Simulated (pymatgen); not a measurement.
# LiFeSi₂O₆: powder lines of still and of vibrating atoms

LiFeSi₂O₆ (space group C2/c, No. 15), with a = 9.695 Å, b = 8.919 Å, c = 5.149 Å and β = 110.9°. The lines were computed for Co Kα radiation (1.7903 Å) by kinematic theory, once with the atoms at rest and then with B factors that average 1.19 Å², 2.39 Å² and 4.78 Å². Each pattern is scaled to its strongest line; the right panel compares each line with its height for atoms at rest, relative to the line at the lowest angle.

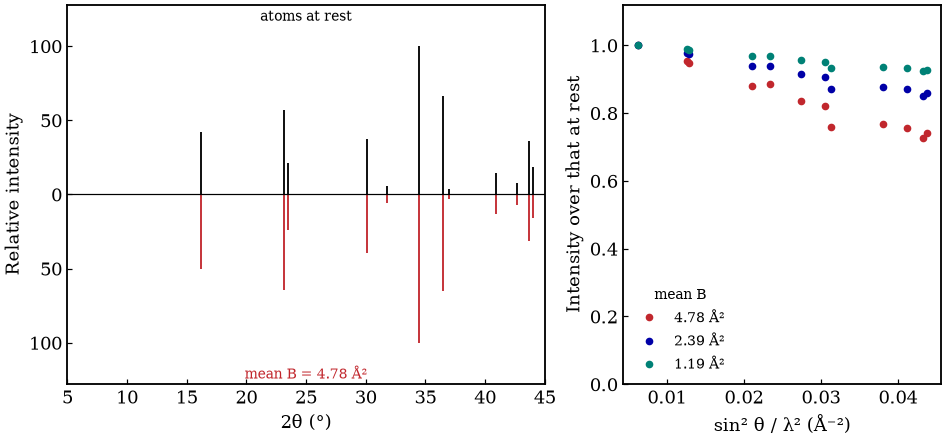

Thermal motion leaves every line where it is and weakens it by exp(−2B sin² θ/λ²), the more the higher the angle. (221) at 43.98°, the line at the highest angle that all runs share, keeps 74 % of its intensity when B averages 4.78 Å², measured against (110) at 16.20°. The formula with that mean B gives 70 %. The difference comes from the atoms' unlike B factors, which weigh differently in each line.

Measured cost of the runs behind these results (pymatgen, X-ray powder pattern, LiFeSi2O6): 4 runs, 2.1 s each, on 1 thread of Arm Neoverse N1, shared host.
